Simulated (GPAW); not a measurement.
# K: convergence and level of theory in optics, part 2 of 2

How far do the settings move the optical read-outs of K? The cell comes from an older database entry, whose edges can differ from later determinations, mostly by under a per cent.

GPAW 26.7.0; DFT, PBE, plane-wave PAW (GPAW data sets), scalar-relativistic, RPA, optical limit.

So far. Step 7 (ALDA kernel): The centre of weight of the strongest loss peak goes from 3.71 to 3.64 eV, at about the same cost with the bands' step included (this step alone took 29 s, against 29 s). Step 8 (Carrier damping, 0.4 eV): The conductivity's main peak above 1 eV stays at 18.9 eV and the centre of weight of the strongest loss peak goes from 3.71 to 3.73 eV, at about the same cost with the bands' step included (this step alone took 29 s, against 29 s).

The database entry behind the starting cell lists a temperature near 5 K, so it need not match the best structure at ambient conditions.

### Step 9. Coarser mesh, 8×8×8

The spectrum is a sum over the zone, so the mesh is the first thing to converge.

This step: DFT, PBE, plane-wave PAW (GPAW data sets), scalar-relativistic, bands at fixed density (GPAW 26.7.0).

Contents of nscf.py:

```python
from ase.dft.bandgap import bandgap
from gpaw import GPAW, FermiDirac

calc = GPAW('gs.gpw').fixed_density(kpts={'size': (8, 8, 8), 'gamma': True}, nbands=46, convergence={'bands': 40},
                                    occupations=FermiDirac(0.05), txt='nscf.txt')
print('gap (eV)', bandgap(calc, output=None)[0])
print('direct gap (eV)', bandgap(calc, direct=True, output=None)[0])
print('top band over the Fermi level (eV)', min(calc.get_eigenvalues(kpt=k)[39] for k in range(len(calc.get_ibz_k_points()))) - calc.get_fermi_level())
calc.write('full.gpw', mode='all')
```

On the command line:

```bash
> OMP_NUM_THREADS=1 python nscf.py
```

Numbers of over 12 decimals in the logs are rounded to 6 here.

The log of the run:

```text
Diagonalizing LCAO Hamiltonian
Converting LCAO to pw mode
convergence criteria:
- Maximum integral of absolute [eigenst]ate change: 4e-08 eV^2 / valence electron
maximum number of iterations: 150

SCF iterations
|iter     |      energy | eigst |  dens |
|iter:   1||             | +4.06 |       |
|iter:   2||             | +2.74 |       |
|iter:   3||             | +1.59 |       |
[...]
|iter:  11||             | -6.55 |       |
|iter:  12||             | -7.22 |       |
|iter:  13||             | -7.70c|       |
SCF steps: 13
  __  _  _
 | _ |_)|_||  |
 |__||  | ||/\| - 26.7.0

Versions:
  Python: 3.12.14
  ASE:    3.29.0
  Numpy:  2.5.5
  Scipy:  1.18.1
  Libxc:  7.0.0

Input parameters:
  mode=PW(ecut=500.0),
  convergence={'bands': 40},
  gpts=array([24, 24, 24]),
  kpts=MonkhorstPack(size=(8, 8, 8), gamma=True),
  maxiter=150,
  nbands=46,
  occupations=Occupations(name='fermi-dirac', width=0.05, fixmagmom=False),
  parallel={},
  xc=XC(name='PBE')

--- standard output ---
gap (eV) 0.0
direct gap (eV) 0.0
top band over the Fermi level (eV) 28.271201
```

The job ended after 53 s (1 thread of Arm Neoverse V1, shared host; peak memory 0.18 GiB).

### Step 10. Dielectric function on the coarser mesh, 8×8×8

A change of the response mesh tests the sum over the zone.

This step: DFT, PBE, plane-wave PAW (GPAW data sets), scalar-relativistic, RPA, optical limit (GPAW 26.7.0).

Contents of df.py:

```python
from gpaw.response.df import DielectricFunction

df = DielectricFunction('full.gpw', frequencies={'type': 'nonlinear', 'domega0': 0.03, 'omega2': 8},
                        ecut=30,
                        eta=0.2,
                        nbands=40,
                        rate=0.03,
                        txt='df.txt')
for direction in ['x']:
    df.get_dielectric_function(xc='RPA', direction=direction, filename=f'df_{direction}.csv')
```

On the command line:

```bash
> OMP_NUM_THREADS=1 python df.py
```

The log of the run:

```text
Using integrator: PointIntegrator
NonLinearFrequencyDescriptor(from 0.000 to 64.253 eV, 496 points)
Nonperiodic BCs:  [False False False]
Using integrator: PointIntegrator
NonLinearFrequencyDescriptor(from 0.000 to 64.253 eV, 496 points)
Nonperiodic BCs:  [False False False]
Using integrator: PointIntegrator

Calculating chi0 body with:
    Ground state adapter containing:
    Number of spins: 1
    Number of kpoints: 512
    Number of irreducible kpoints: 29
    Number of completely occupied states: 4
    Number of partially occupied states: 6

[...]
Integral kind: spectral function wings

Calculating drude chi0 with:
    Number of frequency points:496
    Plasma frequency decay rate: 0.03 eV

    Ground state adapter containing:
    Number of spins: 1
    Number of kpoints: 512
    Number of irreducible kpoints: 29
    Number of completely occupied states: 4
    Number of partially occupied states: 6

Symmetries of q_c:
    Direct symmetries (Uq -> q): 48
    Indirect symmetries (TUq -> q): 0
In total 48 allowed symmetries.

29 groups of equivalent kpoints. 94.3359375% reduction.

Integral kind: intraband
Plasma frequency:
[[4.89-0.j 0.  +0.j 0.  +0.j]
 [0.  +0.j 4.89-0.j 0.  -0.j]
 [0.  +0.j 0.  -0.j 4.89-0.j]]
```

Wall time 7.3 s (1 thread); peak memory 0.18 GiB.

Read-outs, printed or worked out from the files:

- centre of weight of the strongest loss peak in the window: 4.298 eV

The sum runs over mesh points 0.21 Å⁻¹ apart with no interpolation, so peaks are partly noise of the mesh, and the Drude plasma energy, a sum over the Fermi surface, isn't converged.

The runs together. Table of Im ε by photon energy; read off at these points:

| photon energy (eV) | base run | dielectric function on the coarser mesh, 8×8×8 |
| --- | --- | --- |
| 1 | 1.10 | 1.50 |
| 2 | 0.246 | 0.318 |
| 3 | 0.115 | 0.125 |
| 4 | 0.0820 | 0.0780 |
| 5 | 0.141 | 0.114 |
| 6 | 0.177 | 0.204 |
| 7 | 0.218 | 0.198 |
| 8 | 0.166 | 0.146 |
| 9 | 0.0877 | 0.0947 |
| 10 | 0.0455 | 0.0532 |
| 11 | 0.0271 | 0.0203 |
| 12 | 0.0291 | 0.0307 |
| 13 | 0.0164 | 0.0145 |
| 14 | 0.0209 | 0.0220 |
| 15 | 0.0247 | 0.0264 |
| 16 | 0.104 | 0.0996 |
| 17 | 0.131 | 0.126 |
| 18 | 0.147 | 0.149 |
| 19 | 0.193 | 0.192 |

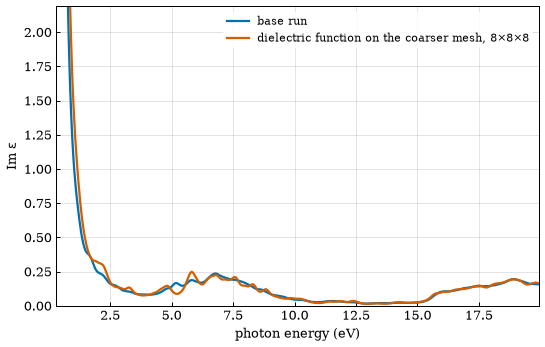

Im ε against photon energy.

The centre of weight of the strongest loss peak goes from 3.71 to 4.30 eV, in 21 % of the base run's time with the bands' step included (this step alone took 7.3 s, against 29 s).

### Step 11. Cost and result

Missteps, static runs and runs along another axis are left out of this table.

Times include the step that made the bands; memory is that of the last step alone.

Times are for 1 thread of Arm Neoverse V1, shared host. The series side by side:

| no. | run | centre of weight of the strongest loss peak in the window (eV) | time | memory (GiB) |
| --- | --- | --- | --- | --- |
| 1 | dielectric function, RPA | 3.714 | 4.8 min | 0.2 |
| 2 | local-field cutoff, 130 eV | 3.761 | 5.1 min | 1.3 |
| 3 | ALDA kernel | 3.643 | 4.8 min | 0.34 |
| 4 | carrier damping, 0.4 eV | 3.729 | 4.8 min | 0.2 |
| 5 | dielectric function on the coarser mesh, 8×8×8 (k not converged) | 4.298 | 60 s | 0.18 |

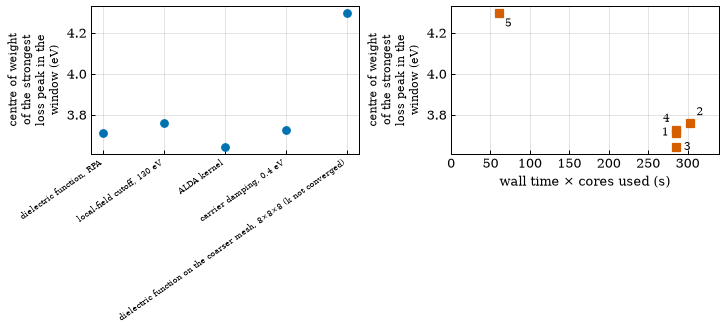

The series as plots; the last panel sets the first result against cost, with the runs numbered as in the table.

### Step 12. What came out

| Property | Result |
| --- | --- |
| main peak of the optical conductivity above 1 eV, first axis | 18.9 eV |
| centre of weight of the strongest loss peak in the window, first axis | 3.71 eV |

**Reading.** The centre of weight of the loss peak, missteps apart, moves most in “dielectric function on the coarser mesh, 8×8×8” (+16 %), “ALDA kernel” (-2 %) and “local-field cutoff, 130 eV” (+1 %). It changes by under 1 % in “carrier damping, 0.4 eV”. The carriers' damping of 0.03 eV is typed, not computed; it shapes the response at the lowest energies. The sum runs over mesh points, so small or evenly spaced maxima can still be ripples of the mesh. GPAW's carrier term has the form −ωp²/(ω + i·rate)², which damps like twice the rate and fails at low energy, so the curves leave the lowest energies out.

[Machine, clock and banner lines and Python warnings are left out of the logs.]

[Logs are printed without paths, hosts, clocks, repeated set-up lines and the standing remarks that a program may print on its own settings, such as how far it seeks lower states.]

[Hosts, paths, dates, database ids (printed as entryN), source tags and the programs' standing remarks are cut or masked in the printed files.]
